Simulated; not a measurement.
# How VO₂ reflects light

VO₂ in the tetragonal space group P4₂/mnm; a = 4.530 Å and c = 2.869 Å. The run used PBEsol and spin–orbit coupling, for independent particles, on a mesh of 8 × 8 × 12 k-points with the bands interpolated in between. The carriers enter as a Drude term with a damping of 0.05 eV, which is set by hand. The field points along the optic axis.

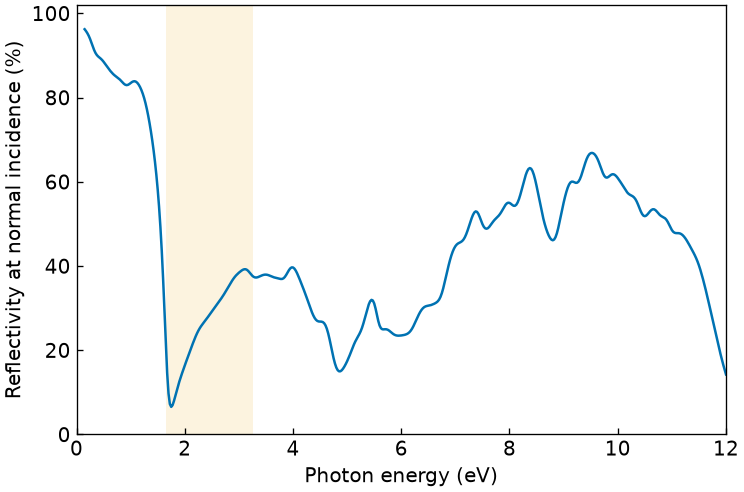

At 0.5 eV the metal reflects 89 % of the light. Within the visible range (shaded) the value runs between 7 and 39 %. Reflectivity falls under one half at 1.6 eV. The carriers alone would have a plasma energy of 4.0 eV; transitions between bands shape the curve as well.

Local fields are left out. As a pure bulk crystal this form is stable only at raised temperature.

Values given without a source come from calculations.

Measured cost: 27 min on 4 threads of AMD EPYC (Zen 3), shared host (SCF, optical response and bands, PBEsol, spin-orbit, VO2, 6 atoms, k-mesh 7×7×10, cutoff 420 eV, dense mesh 8×8×12).
